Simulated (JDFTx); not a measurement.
**Band-structure run, with input and output: BaTiO$_{3}$**

- system: BaTiO$_{3}$ (P4mm, 5 atoms in the cell)
- method: Kohn-Sham DFT of a periodic cell, LDA, PseudoDojo-SR-LDA-0.4.1-standard, no spin polarisation (JDFTx 1.7.0 (patched build))

The structure derives from an entry of the Crystallography Open Database.

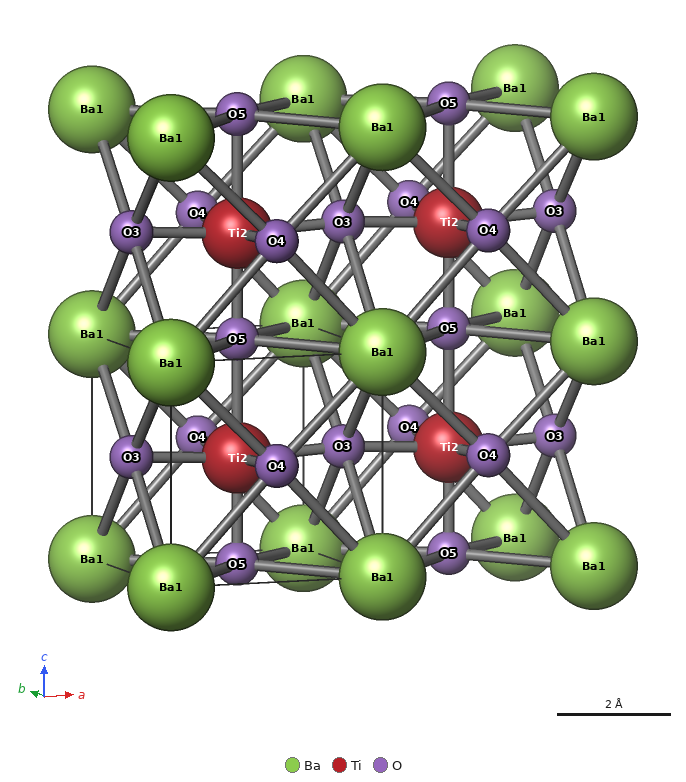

Fig. 1: The structure (ball-and-stick view of the cell of the calculation, repeated 2 × 1 × 2, seen slightly off an axis; atoms are numbered from 1 in the order of the input). An atom can appear more than once, as a periodic image.

The input
```
lattice Tetragonal 7.5585265533 7.5929195687
coords-type Lattice
ion Ba     0.0000000000     0.0000000000     0.0000000000 1
ion Ti     0.5000000000     0.5000000000     0.4900000000 1
ion O      0.0000000000     0.5000000000     0.5170000000 1
ion O      0.5000000000     0.0000000000     0.5170000000 1
ion O      0.5000000000     0.5000000000     0.0190000000 1

ion-species pseudo/Ba.upf
ion-species pseudo/Ti.upf
ion-species pseudo/O.upf
elec-cutoff 42 336
elec-ex-corr lda-PW
elec-smearing Fermi 0.0018374661
elec-n-bands 27
electronic-minimize nIterations 30 energyDiffThreshold 1e-06
davidson-band-ratio 1.3
forces-output-coords Cartesian
include path.kpoints
symmetries none
fix-electron-density run.$VAR

dump-name bands.$VAR
dump End Ecomponents EigStats BandEigs Kpoints Forces
```

File path.kpoints
```
kpoint +0.0000000000 +0.0000000000 +0.0000000000 0.020000000000
kpoint +0.0000000000 +0.1250000000 +0.0000000000 0.020000000000
kpoint +0.0000000000 +0.2500000000 +0.0000000000 0.020000000000
kpoint +0.0000000000 +0.3750000000 +0.0000000000 0.020000000000
kpoint +0.0000000000 +0.5000000000 +0.0000000000 0.020000000000
kpoint +0.1250000000 +0.5000000000 +0.0000000000 0.020000000000
kpoint +0.2500000000 +0.5000000000 +0.0000000000 0.020000000000
kpoint +0.3750000000 +0.5000000000 +0.0000000000 0.020000000000
kpoint +0.5000000000 +0.5000000000 +0.0000000000 0.020000000000
kpoint +0.4285714286 +0.4285714286 +0.0000000000 0.020000000000
kpoint +0.3571428571 +0.3571428571 +0.0000000000 0.020000000000
kpoint +0.2857142857 +0.2857142857 +0.0000000000 0.020000000000
kpoint +0.2142857143 +0.2142857143 +0.0000000000 0.020000000000
kpoint +0.1428571429 +0.1428571429 +0.0000000000 0.020000000000
kpoint +0.0714285714 +0.0714285714 +0.0000000000 0.020000000000
kpoint +0.0000000000 +0.0000000000 +0.0000000000 0.020000000000
kpoint +0.0000000000 +0.0000000000 +0.1250000000 0.020000000000
kpoint +0.0000000000 +0.0000000000 +0.2500000000 0.020000000000
kpoint +0.0000000000 +0.0000000000 +0.3750000000 0.020000000000
kpoint +0.0000000000 +0.0000000000 +0.5000000000 0.020000000000
kpoint +0.0000000000 +0.1000000000 +0.5000000000 0.020000000000
kpoint +0.0000000000 +0.2000000000 +0.5000000000 0.020000000000
kpoint +0.0000000000 +0.3000000000 +0.5000000000 0.020000000000
kpoint +0.0000000000 +0.4000000000 +0.5000000000 0.020000000000
kpoint +0.0000000000 +0.5000000000 +0.5000000000 0.020000000000
kpoint +0.1000000000 +0.5000000000 +0.5000000000 0.020000000000
kpoint +0.2000000000 +0.5000000000 +0.5000000000 0.020000000000
kpoint +0.3000000000 +0.5000000000 +0.5000000000 0.020000000000
kpoint +0.4000000000 +0.5000000000 +0.5000000000 0.020000000000
kpoint +0.5000000000 +0.5000000000 +0.5000000000 0.020000000000
kpoint +0.4375000000 +0.4375000000 +0.5000000000 0.020000000000
kpoint +0.3750000000 +0.3750000000 +0.5000000000 0.020000000000
kpoint +0.3125000000 +0.3125000000 +0.5000000000 0.020000000000
kpoint +0.2500000000 +0.2500000000 +0.5000000000 0.020000000000
kpoint +0.1875000000 +0.1875000000 +0.5000000000 0.020000000000
kpoint +0.1250000000 +0.1250000000 +0.5000000000 0.020000000000
kpoint +0.0625000000 +0.0625000000 +0.5000000000 0.020000000000
kpoint +0.0000000000 +0.0000000000 +0.5000000000 0.020000000000
kpoint +0.0000000000 +0.5000000000 +0.0000000000 0.020000000000
kpoint +0.0000000000 +0.5000000000 +0.1000000000 0.020000000000
kpoint +0.0000000000 +0.5000000000 +0.2000000000 0.020000000000
kpoint +0.0000000000 +0.5000000000 +0.3000000000 0.020000000000
kpoint +0.0000000000 +0.5000000000 +0.4000000000 0.020000000000
kpoint +0.0000000000 +0.5000000000 +0.5000000000 0.020000000000
kpoint +0.5000000000 +0.5000000000 +0.0000000000 0.020000000000
kpoint +0.5000000000 +0.5000000000 +0.1000000000 0.020000000000
kpoint +0.5000000000 +0.5000000000 +0.2000000000 0.020000000000
kpoint +0.5000000000 +0.5000000000 +0.3000000000 0.020000000000
kpoint +0.5000000000 +0.5000000000 +0.4000000000 0.020000000000
kpoint +0.5000000000 +0.5000000000 +0.5000000000 0.020000000000
```

Run on 1 thread of Arm Neoverse V2, 24 GiB of memory available, shared host.

Launch command:
```bash
jdftx -c 1 -i bands.in -o bands.out
```

Output
```
*************** JDFTx 1.7.0 (patched build) ***************

Input parsed successfully to the following command list (including defaults):
[... the input with its defaults ...]

---------- Initializing the Grid ----------
R =
[      7.55853            0            0  ]
[            0      7.55853            0  ]
[            0            0      7.59292  ]
unit cell volume = 433.794
G =
[   0.831271          0          0  ]
[          0   0.831271          0  ]
[          0          0   0.827506  ]
Minimum fftbox size, Smin = [  64  64  64  ]
Chosen fftbox size, S = [  64  64  64  ]

---------- Initializing tighter grid for wavefunction operations ----------
R =
[      7.55853            0            0  ]
[            0      7.55853            0  ]
[            0            0      7.59292  ]
unit cell volume = 433.794
G =
[   0.831271          0          0  ]
[          0   0.831271          0  ]
[          0          0   0.827506  ]
Minimum fftbox size, Smin = [  48  48  48  ]
Chosen fftbox size, S = [  48  48  48  ]

---------- Exchange Correlation functional ----------
Initalized Slater LDA exchange.
Initalized Perdew-Wang LDA correlation.

---------- Setting up pseudopotentials ----------
Width of ionic core gaussian charges (only for fluid interactions / plotting) set to 0

Reading pseudopotential file 'pseudo/Ba.upf':
  'Ba' pseudopotential, 'SLA  PW   NOGX NOGC' functional
  Generated using ONCVPSP code by D. R. Hamann
  10 valence electrons, 3 orbitals, 6 projectors, 1001 radial grid points, with lMax = 2
    5S    l: 0   occupation:  2.0   eigenvalue: -1.242308
    5P    l: 1   occupation:  6.0   eigenvalue: -0.691075
    6S    l: 0   occupation:  2.0   eigenvalue: -0.123018
  Core radius for overlap checks: 2.08 bohrs.

Reading pseudopotential file 'pseudo/Ti.upf':
  'Ti' pseudopotential, 'SLA  PW   NOGX NOGC' functional
  Generated using ONCVPSP code by D. R. Hamann
  12 valence electrons, 4 orbitals, 6 projectors, 1001 radial grid points, with lMax = 2
    3S    l: 0   occupation:  2.0   eigenvalue: -2.288285
    3P    l: 1   occupation:  6.0   eigenvalue: -1.425511
    3D    l: 2   occupation:  2.0   eigenvalue: -0.164055
    4S    l: 0   occupation:  2.0   eigenvalue: -0.168820
  Core radius for overlap checks: 1.61 bohrs.

Reading pseudopotential file 'pseudo/O.upf':
  'O' pseudopotential, 'SLA  PW   NOGX NOGC' functional
  Generated using ONCVPSP code by D. R. Hamann
  6 valence electrons, 2 orbitals, 5 projectors, 926 radial grid points, with lMax = 2
    2S    l: 0   occupation:  2.0   eigenvalue: -0.872925
    2P    l: 1   occupation:  4.0   eigenvalue: -0.338004
  Core radius for overlap checks: 1.39 bohrs.

Initialized 3 species with 5 total atoms.

Folded 50 k-points by 1x1x1 to 50 k-points.

---------- Setting up k-points, bands, fillings ----------
No reducable k-points.
Computing the number of bands and number of electrons
Calculating initial fillings.
nElectrons:  40.000000   nBands: 27   nStates: 50

----- Setting up reduced wavefunction bases (one per k-point) -----
average nbasis = 5638.160 , ideal nbasis = 5639.635

---------- Setting up ewald sum ----------
Optimum gaussian width for ewald sums = 2.309455 bohr.
Real space sum over 729 unit cells with max indices [  4  4  4  ]
Reciprocal space sum over 2197 terms with max indices [  6  6  6  ]

---------- Allocating electronic variables ----------
Reading n from file 'run.n' ... done
Initializing wave functions:  linear combination of atomic orbitals

----------- Band structure minimization -------------
Minimization will be done independently for each quantum number.

---- Minimization of quantum number:     0  [ +0.0000000 +0.0000000 +0.0000000 ]  0.040000000 ----
BandDavidson: Iter:   0  Eband: +0.070172730405227
BandDavidson: Iter:   1  Eband: +0.054394815717763  dEband: -1.577791e-02
BandDavidson: Iter:   2  Eband: +0.041218283084071  dEband: -1.317653e-02
BandDavidson: Iter:   3  Eband: +0.039598721801548  dEband: -1.619561e-03
[... 664 lines of inner loops ...]
BandDavidson: Iter:   8  Eband: +0.050623820165588  dEband: -1.623881e-06
BandDavidson: Iter:   9  Eband: +0.050623291937820  dEband: -5.282278e-07
BandDavidson: Converged (dEband<1.000000e-06)
	FillingsUpdate:  mu: +0.400803924  nElectrons: 40.000000

Dumping 'bands.eigStats' ...
	eMin: -1.686871 at state 15 ( [ +0.000000 +0.000000 +0.000000 ] spin 0 )
	HOMO: +0.368128 at state 49 ( [ +0.500000 +0.500000 +0.500000 ] spin 0 )
	mu  : +0.400804
	LUMO: +0.432124 at state 0 ( [ +0.000000 +0.000000 +0.000000 ] spin 0 )
	eMax: +0.681568 at state 6 ( [ +0.250000 +0.500000 +0.000000 ] spin 0 )
	HOMO-LUMO gap: +0.063996
	Optical gap  : +0.074298 at state 0 ( [ +0.000000 +0.000000 +0.000000 ] spin 0 )
Done!
```

Summary

| quantity | value |
| --- | --- |
| outcome | converged |
| space group (tolerance 0.01 Å) | P4mm (99) |
| electrons treated | 40 |
| gap on the band path | 1.74 eV |
| wall time | 88 s |
| peak memory | 0.19 GiB |

Points of doubt noted for this run: coarse mesh.
